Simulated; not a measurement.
# Phonon dispersion of In₂Pt

Damiaoite (In₂Pt, space group Fm3̄m, No. 225), with a = 6.371 Å. Frequencies computed with PBEsol by linear response on a 4 × 4 × 4 mesh of wavevectors (a plane-wave cutoff of 420 eV and 12 × 12 × 12 k-points), at the computed lattice constants. The density of states is smoothed a little.

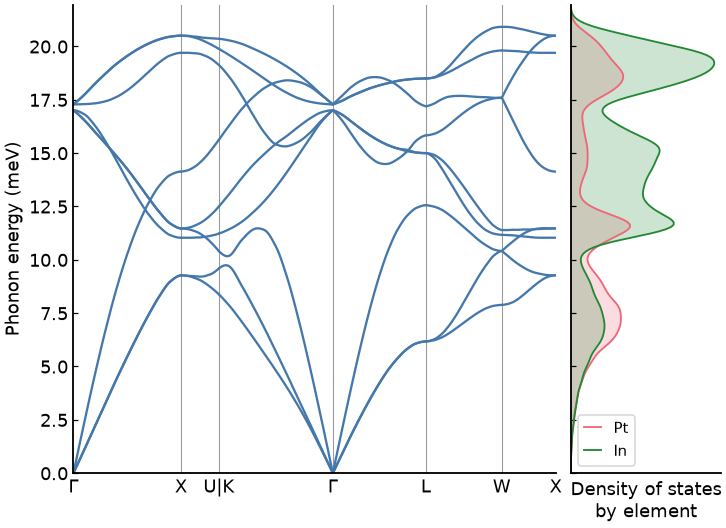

The primitive cell holds three atoms, which makes nine branches: three acoustic ones and six optical ones. The highest frequency on these lines is 20.9 meV, at W. Half of the modes lie below 14.1 meV. The slopes of the acoustic branches next to Γ give speeds of sound towards X of 1.7 km/s for the two transverse waves and 3.6 km/s for the longitudinal one. Along Γ–X, for example, the two lowest branches coincide: they are the transverse acoustic pair, which reaches 9.3 meV at X. With these modes the heat capacity at 300 K is 97 % of the Dulong–Petit value. The zero-point energy comes to 20.7 meV per atom.

| point | frequencies (meV) |
| --- | --- |
| Γ | 0.0 (3×), 17.0 (3×), 17.3 (3×) |
| X | 9.3 (2×), 11.0, 11.5 (2×), 14.1, 19.7, 20.5 (2×) |
| U, K | 8.4, 9.6, 10.4, 11.2, 12.5, 15.6, 19.1, 19.9, 20.4 |
| L | 6.2 (2×), 12.6, 15.0 (2×), 15.8, 17.2, 18.5 (2×) |
| W | 7.9, 10.4 (2×), 11.2, 11.4, 17.6 (2×), 19.8, 20.9 |

The run (DFPT phonons, PBEsol, In2Pt, 3 atoms, k-mesh 12×12×12, cutoff 420 eV, q-mesh 4×4×4) took 12 min on 4 threads of Arm Neoverse V1, shared host.
